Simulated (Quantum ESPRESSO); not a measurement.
# CdS (Hawleyite): interpolated phonons against the q mesh

Wanted: the dispersion of CdS (Hawleyite) from q meshes of several sizes.

Method: DFT LDA, scalar-relativistic, plane waves, GBRV ultrasoft pseudopotentials, in Quantum ESPRESSO 7.5.

**1. Set-up**

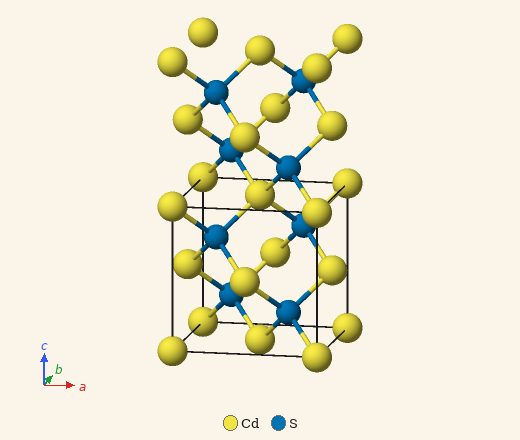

Start, viewed slightly off an axis; cadmium yellow, sulfur blue. 1×1×2 cells are drawn. This picture shows the conventional cell, with its axes. Bonds to atoms that aren't drawn are left out. Some periodic images of atoms are drawn too.

As a file:

```cif
data_structure
_symmetry_space_group_name_H-M 'F-43m'
_symmetry_Int_Tables_number 216
_cell_length_a 5.8330
_cell_length_b 5.8330
_cell_length_c 5.8330
_cell_angle_alpha 90.000
_cell_angle_beta 90.000
_cell_angle_gamma 90.000
_cell_volume 198.46
loop_
_atom_site_label
_atom_site_type_symbol
_atom_site_symmetry_multiplicity
_atom_site_Wyckoff_symbol
_atom_site_fract_x
_atom_site_fract_y
_atom_site_fract_z
_atom_site_occupancy
Cd1 Cd 4 a 0.00000 0.00000 0.00000 1
S1 S 4 d 0.25000 0.25000 0.75000 1
```

**2. A probe with smearing**

A cheap run with smearing and empty bands tells whether the crystal has a gap, which decides between fixed occupations and smearing later on.

Input file probe.in:

```
&control
   calculation = 'scf'
   prefix = 'x'
   outdir = './tmp'
   pseudo_dir = './pseudo'
   tprnfor = .true.
   tstress = .true.
   verbosity = 'high'
/
&system
   ibrav = 2
   celldm(1) = 11.02277248
   nat = 2
   ntyp = 2
   ecutwfc = 40.0
   ecutrho = 240.0
   occupations = 'smearing'
   smearing = 'gaussian'
   degauss = 0.01
/
&electrons
   conv_thr = 1.0d-07
   mixing_beta = 0.7
   electron_maxstep = 100
/
ATOMIC_SPECIES
 Cd    112.4140  Cd.upf
 S      32.0600  S.upf
ATOMIC_POSITIONS crystal
 Cd     0.000000000   0.000000000   0.000000000
 S      0.250000000   0.250000000   0.250000000
K_POINTS automatic
 6 6 6 0 0 0
```

Started as:

```sh
$ OMP_NUM_THREADS=1 mpirun -n 4 pw.x -nk 4 -in probe.in > probe.out
```

Output:

```text
[banners, grids, parts of the stress and lines that vanish by symmetry left out]
Program PWSCF v.7.5
     bravais-lattice index     =            2
     lattice parameter (alat)  =      11.0228  a.u.
[...]
kinetic-energy cutoff     =      40.0000  Ry
     charge density cutoff     =     240.0000  Ry
     scf convergence threshold =      1.0E-07
[...]
Exchange-correlation=  SLA  PZ   NOGX NOGC
                           (   1   1   0   0   0   0   0)
[...]
24 Sym. Ops. (no inversion) found
[...]
(     0          1          0      )
                  (     0          0          1      )
[...]
(  0.0000000  1.0000000  0.0000000 )
                  (  0.0000000  0.0000000  1.0000000 )
[...]
(     1          0         -1      )
                  (     0          0         -1      )
[...]
(  0.0000000  1.0000000  0.0000000 )
[...]
(    -1          0          1      )
                  (    -1          0          0      )
[...]
(  0.0000000  0.0000000  1.0000000 )
                  (  0.0000000 -1.0000000  0.0000000 )
[...]
number of k points=    16  Gaussian smearing, width (Ry)=  0.0100
[...]
End of self-consistent calculation
[...]
the Fermi energy is     5.7776 ev
!    total energy              =    -138.69665727 Ry
[...]
convergence has been achieved in   7 iterations
[...]
atom    1 type  1   force =     0.00000000   -0.00000000   -0.00000000
     atom    2 type  2   force =    -0.00000000    0.00000000   -0.00000000
[...]
Total force =     0.000000     Total SCF correction =     0.000000
[...]
total   stress  (Ry/bohr**3)                   (kbar)     P=      -23.72
[...]
XML data file, charge density, pseudopotentials, collected wavefunctions

   JOB DONE.
```

Wall time 2.9 s (4 MPI ranks of INTEL XEON PLATINUM 8581C at 2.10GHz (Emerald Rapids), shared host).

Numbers from this step:

* volume per atom: 24.81 Å³
* pressure: -2.372 GPa
* gap on the k-mesh: 0.8287 eV

A gap of 0.83 eV opens on this mesh, so the crystal is taken as an insulator; the start stands at -2.4 GPa.

**3. Relaxing the cell and atoms**

The relaxation runs at a cutoff a fifth above that of the response, since stress converges more slowly with the basis than frequencies do. Forces and stress are brought to rest with tight thresholds.

Input file relax.in:

```
&control
   calculation = 'vc-relax'
   prefix = 'x'
   outdir = './tmp'
   pseudo_dir = './pseudo'
   tprnfor = .true.
   tstress = .true.
   forc_conv_thr = 2.0d-05
   etot_conv_thr = 1.0d-07
   nstep = 40
/
&system
   ibrav = 2
   celldm(1) = 11.02277248
   nat = 2
   ntyp = 2
   ecutwfc = 48
   ecutrho = 288.0
   occupations = 'fixed'
   nbnd = 11
/
&electrons
   conv_thr = 1.0d-11
   mixing_beta = 0.7
   electron_maxstep = 100
/
&ions
/
&cell
   press_conv_thr = 0.2
/
ATOMIC_SPECIES
 Cd    112.4140  Cd.upf
 S      32.0600  S.upf
ATOMIC_POSITIONS crystal
 Cd     0.000000000   0.000000000   0.000000000
 S      0.250000000   0.250000000   0.250000000
K_POINTS automatic
 8 8 8 0 0 0
```

Started as:

```sh
$ OMP_NUM_THREADS=1 mpirun -n 4 pw.x -nk 4 -in relax.in > relax.out
```

Output:

```text
[banners, grids, parts of the stress and lines that vanish by symmetry left out]
[banner, memory and clock lines left out]
Program PWSCF v.7.5

[...]
kinetic-energy cutoff     =      48.0000  Ry
     charge density cutoff     =     288.0000  Ry
     scf convergence threshold =      1.0E-11
[...]
energy convergence thresh.=      1.0E-07
     force convergence thresh. =      2.0E-05
     press convergence thresh. =      2.0E-01
     Exchange-correlation=  SLA  PZ   NOGX NOGC
                           (   1   1   0   0   0   0   0)
[...]
24 Sym. Ops. (no inversion) found
[...]
number of k points=    29
[...]
End of self-consistent calculation
[...]
highest occupied, lowest unoccupied level (ev):     5.3484    6.1792
!    total energy              =    -138.69735052 Ry
[...]
convergence has been achieved in  11 iterations
[...]
atom    1 type  1   force =    -0.00000000    0.00000000    0.00000000
     atom    2 type  2   force =     0.00000000    0.00000000   -0.00000000
     Total force =     0.000000     Total SCF correction =     0.000000
[...]
total   stress  (Ry/bohr**3)                   (kbar)     P=      -23.23
[...]
number of bfgs steps    =   0
[...]
CELL_PARAMETERS (alat= 11.02277248)
[...]
ATOMIC_POSITIONS (crystal)
Cd               0.0000000000        0.0000000000       -0.0000000000
S                0.2500000000        0.2500000000        0.2500000000
[...]
New effective cutoffs (rho, wfc):  289.51   48.37
[...]
End of self-consistent calculation
[...]
highest occupied, lowest unoccupied level (ev):     5.5034    6.3587
!    total energy              =    -138.69788513 Ry
[...]
convergence has been achieved in   7 iterations
[...]
atom    1 type  1   force =     0.00000000    0.00000000    0.00000000
     atom    2 type  2   force =     0.00000000   -0.00000000    0.00000000
     Total force =     0.000000     Total SCF correction =     0.000000
[...]
total   stress  (Ry/bohr**3)                   (kbar)     P=      -16.52
[...]
number of bfgs steps    =   1
[...]
CELL_PARAMETERS (alat= 11.02277248)
[...]
ATOMIC_POSITIONS (crystal)
Cd               0.0000000000        0.0000000000       -0.0000000000
S                0.2500000000        0.2500000000        0.2500000000
[...]
New effective cutoffs (rho, wfc):  292.98   48.95
[...]
End of self-consistent calculation
[...]
highest occupied, lowest unoccupied level (ev):     5.7416    6.6332
!    total energy              =    -138.69832413 Ry
[...]
convergence has been achieved in  10 iterations
[...]
atom    1 type  1   force =    -0.00000000   -0.00000000    0.00000000
     atom    2 type  2   force =     0.00000000    0.00000000   -0.00000000
     Total force =     0.000000     Total SCF correction =     0.000000
[...]
total   stress  (Ry/bohr**3)                   (kbar)     P=       -5.65
[...]
number of bfgs steps    =   2
[...]
CELL_PARAMETERS (alat= 11.02277248)
[...]
ATOMIC_POSITIONS (crystal)
[...]
New effective cutoffs (rho, wfc):  294.78   49.25
[...]
End of self-consistent calculation
[...]
highest occupied, lowest unoccupied level (ev):     5.8659    6.7758
!    total energy              =    -138.69837874 Ry
[...]
convergence has been achieved in  10 iterations
[...]
atom    1 type  1   force =    -0.00000000    0.00000000   -0.00000000
     atom    2 type  2   force =     0.00000000   -0.00000000    0.00000000
     Total force =     0.000000     Total SCF correction =     0.000000
[...]
total   stress  (Ry/bohr**3)                   (kbar)     P=        0.29
[...]
number of bfgs steps    =   3
[...]
CELL_PARAMETERS (alat= 11.02277248)
[...]
ATOMIC_POSITIONS (crystal)
[...]
New effective cutoffs (rho, wfc):  294.69   49.23
[...]
End of self-consistent calculation
[...]
highest occupied, lowest unoccupied level (ev):     5.8599    6.7689
!    total energy              =    -138.69837888 Ry
[...]
convergence has been achieved in   6 iterations
[...]
atom    1 type  1   force =     0.00000000    0.00000000    0.00000000
     atom    2 type  2   force =    -0.00000000   -0.00000000   -0.00000000
     Total force =     0.000000     Total SCF correction =     0.000000
[...]
total   stress  (Ry/bohr**3)                   (kbar)     P=       -0.01
[...]
number of bfgs steps    =   4
[...]
small trust_radius: resetting bfgs history
[...]
CELL_PARAMETERS (alat= 11.02277248)
[...]
ATOMIC_POSITIONS (crystal)
[...]
New effective cutoffs (rho, wfc):  294.70   49.23
[...]
End of self-consistent calculation
[...]
highest occupied, lowest unoccupied level (ev):     5.8599    6.7690
!    total energy              =    -138.69837888 Ry
[...]
convergence has been achieved in   2 iterations
[...]
atom    1 type  1   force =    -0.00000000    0.00000000    0.00000000
     atom    2 type  2   force =     0.00000000   -0.00000000   -0.00000000
     Total force =     0.000000     Total SCF correction =     0.000000
[...]
total   stress  (Ry/bohr**3)                   (kbar)     P=       -0.00
[...]
bfgs converged in   6 scf cycles and   5 bfgs steps
[...]
End of BFGS Geometry Optimization
     Final enthalpy           =    -138.6983788794 Ry
     File ./tmp/x.bfgs deleted, as requested
[...]
CELL_PARAMETERS (alat= 11.02277248)
[...]
ATOMIC_POSITIONS (crystal)
Cd               0.0000000000       -0.0000000000        0.0000000000
S                0.2500000000        0.2500000000        0.2500000000
[...]
Final scf calculation at the relaxed structure.
[...]
kinetic-energy cutoff     =      48.0000  Ry
     charge density cutoff     =     288.0000  Ry
     scf convergence threshold =      1.0E-13
[...]
press convergence thresh. =      2.0E-01
     Exchange-correlation=  SLA  PZ   NOGX NOGC
                           (   1   1   0   0   0   0   0)
[...]
24 Sym. Ops. (no inversion) found
[...]
number of k points=    29
[...]
c_bands:  1 eigenvalues not converged
     c_bands:  1 eigenvalues not converged
     c_bands:  1 eigenvalues not converged
[...]
c_bands:  3 eigenvalues not converged
[...]
End of self-consistent calculation
[...]
highest occupied, lowest unoccupied level (ev):     5.8600    6.7689
!    total energy              =    -138.69815092 Ry
[...]
convergence has been achieved in  15 iterations
[...]
atom    1 type  1   force =     0.00000000    0.00000000   -0.00000000
     atom    2 type  2   force =     0.00000000    0.00000000   -0.00000000
     Total force =     0.000000     Total SCF correction =     0.000000
[...]
total   stress  (Ry/bohr**3)                   (kbar)     P=        1.16
[...]
XML data file, charge density, pseudopotentials, collected wavefunctions
```

Elapsed: 22 s, on 4 MPI ranks; 87 s of CPU time.

Step by step:

```
step  energy less that of the first step (eV)  largest force (eV/Å)  pressure (GPa)  volume (Å³)
   1                                   0.0000                0.0000           -2.32        49.62
   2                                  -0.0073                0.0000           -1.65        49.03
   3                                  -0.0132                0.0000           -0.57        48.16
   4                                  -0.0140                0.0000            0.03        47.72
   5                                  -0.0140                0.0000            0.00        47.74
   6                                  -0.0140                0.0000            0.00        47.74
   7                                  -0.0109                0.0000            0.12        47.74
```

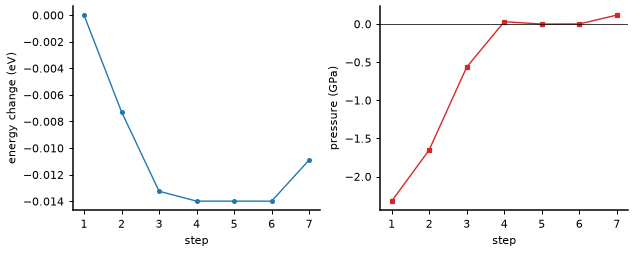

Energy and pressure along the relaxation.

```
conventional cell, symmetrised  before  after  change
                         a (Å)   5.833  5.759  -1.3 %
                         b (Å)   5.833  5.759  -1.3 %
                         c (Å)   5.833  5.759  -1.3 %
              volume (Å³/atom)   24.81  23.87  -3.8 %
```

Final coordinates:

```xyz
2
Lattice="-2.8793 0.0000 2.8793 0.0000 2.8793 2.8793 -2.8793 2.8793 0.0000" Properties=species:S:1:pos:R:3 pbc="T T T"
Cd    0.0000    0.0000    0.0000
S    -1.4397    1.4397    1.4397
```

The last row of the table of steps is pw.x's closing run on a basis chosen anew for the final cell, so its energy can jump.

This step gave:

* volume per atom: 23.87 Å³
* pressure: 0.1160 GPa
* gap on the k-mesh: 0.9089 eV

The volume changes by -3.8 % from the cell with which this run began.

**4. Relaxing the cell and atoms**

A variable-cell run keeps the plane waves of its start, so its end shows a stress on a fresh basis; a second run from that cell removes it.

Edit relax.in of step 3 so:

```diff
@@ -13,3 +13,3 @@
    ibrav = 2
-   celldm(1) = 11.02277248
+   celldm(1) = 10.88227208
    nat = 2
```

Output:

```text
[banners, grids, parts of the stress and lines that vanish by symmetry left out]
[banner, memory and clock lines left out]
Program PWSCF v.7.5

[...]
kinetic-energy cutoff     =      48.0000  Ry
     charge density cutoff     =     288.0000  Ry
     scf convergence threshold =      1.0E-11
[...]
energy convergence thresh.=      1.0E-07
     force convergence thresh. =      2.0E-05
     press convergence thresh. =      2.0E-01
     Exchange-correlation=  SLA  PZ   NOGX NOGC
                           (   1   1   0   0   0   0   0)
[...]
24 Sym. Ops. (no inversion) found
[...]
number of k points=    29
[...]
c_bands:  1 eigenvalues not converged
[...]
End of self-consistent calculation
[...]
highest occupied, lowest unoccupied level (ev):     5.8600    6.7689
!    total energy              =    -138.69815092 Ry
[...]
press convergence thresh. =      2.0E-01
     Exchange-correlation=  SLA  PZ   NOGX NOGC
                           (   1   1   0   0   0   0   0)
[...]
24 Sym. Ops. (no inversion) found
[...]
number of k points=    29
[...]
c_bands:  1 eigenvalues not converged
     c_bands:  1 eigenvalues not converged
[...]
c_bands:  2 eigenvalues not converged
[...]
End of self-consistent calculation
[...]
highest occupied, lowest unoccupied level (ev):     5.8363    6.7419
!    total energy              =    -138.69816048 Ry
[...]
convergence has been achieved in  16 iterations
[...]
atom    1 type  1   force =     0.00000000   -0.00000000    0.00000000
     atom    2 type  2   force =     0.00000000    0.00000000    0.00000000
     Total force =     0.000000     Total SCF correction =     0.000000
[...]
total   stress  (Ry/bohr**3)                   (kbar)     P=       -0.03
[...]
XML data file, charge density, pseudopotentials, collected wavefunctions
```

Wall time 17 s (4 MPI ranks).

Little changed from the start: no atom moved by 0.005 Å and no cell edge by 0.1 %.

This step gave:

| Item | Value |
| --- | --- |
| volume per atom | 23.91 Å³ |
| pressure | -0.003000 GPa |
| gap on the k-mesh | 0.9056 eV |

**5. Ground state**

Perturbation theory inherits every error of the wavefunctions, so the threshold is set near the limit of the arithmetic. With a gap, occupations are fixed, which also allows the response to an electric field.

Input file scf.in:

```
&control
   calculation = 'scf'
   prefix = 'x'
   outdir = './tmp'
   pseudo_dir = './pseudo'
   tprnfor = .true.
   tstress = .true.
/
&system
   ibrav = 2
   celldm(1) = 10.88856425
   nat = 2
   ntyp = 2
   ecutwfc = 40.0
   ecutrho = 240.0
   occupations = 'fixed'
   nbnd = 11
/
&electrons
   conv_thr = 1.0d-12
   mixing_beta = 0.7
   electron_maxstep = 100
/
ATOMIC_SPECIES
 Cd    112.4140  Cd.upf
 S      32.0600  S.upf
ATOMIC_POSITIONS crystal
 Cd     0.000000000   0.000000000   0.000000000
 S      0.250000000   0.250000000   0.250000000
K_POINTS automatic
 8 8 8 0 0 0
```

Started as:

```sh
$ OMP_NUM_THREADS=1 mpirun -n 4 pw.x -nk 4 -in scf.in > scf.out
```

Output:

```text
[banners, grids, parts of the stress and lines that vanish by symmetry left out]
[banner, memory and clock lines left out]
Program PWSCF v.7.5

[...]
kinetic-energy cutoff     =      40.0000  Ry
     charge density cutoff     =     240.0000  Ry
     scf convergence threshold =      1.0E-12
[...]
Exchange-correlation=  SLA  PZ   NOGX NOGC
                           (   1   1   0   0   0   0   0)
[...]
24 Sym. Ops. (no inversion) found
[...]
number of k points=    29
[...]
c_bands:  1 eigenvalues not converged
[...]
End of self-consistent calculation
[...]
highest occupied, lowest unoccupied level (ev):     5.8365    6.7419
!    total energy              =    -138.69767418 Ry
[...]
convergence has been achieved in  13 iterations
[...]
atom    1 type  1   force =    -0.00000000    0.00000000   -0.00000000
     atom    2 type  2   force =     0.00000000    0.00000000    0.00000000
     Total force =     0.000000     Total SCF correction =     0.000000
[...]
total   stress  (Ry/bohr**3)                   (kbar)     P=       -0.21
[...]
XML data file, charge density, pseudopotentials, collected wavefunctions
```

Wall time 4.3 s (4 MPI ranks).

Read from the output:

* pressure: -0.021 GPa
* gap on the k-mesh: 0.9054 eV

The cell stands at -0.021 GPa, close enough for phonons.

(Part 1 of 4 ends here.)

[Host names and launcher messages were left out of these logs when they were recorded.]

[Logs are printed without paths, hosts, clocks, repeated set-up lines and the standing remarks that a program may print on its own settings, such as how far it seeks lower states.]

[Hosts, paths, dates, database ids (printed as entryN), source tags and the programs' standing remarks are cut or masked in the printed files.]
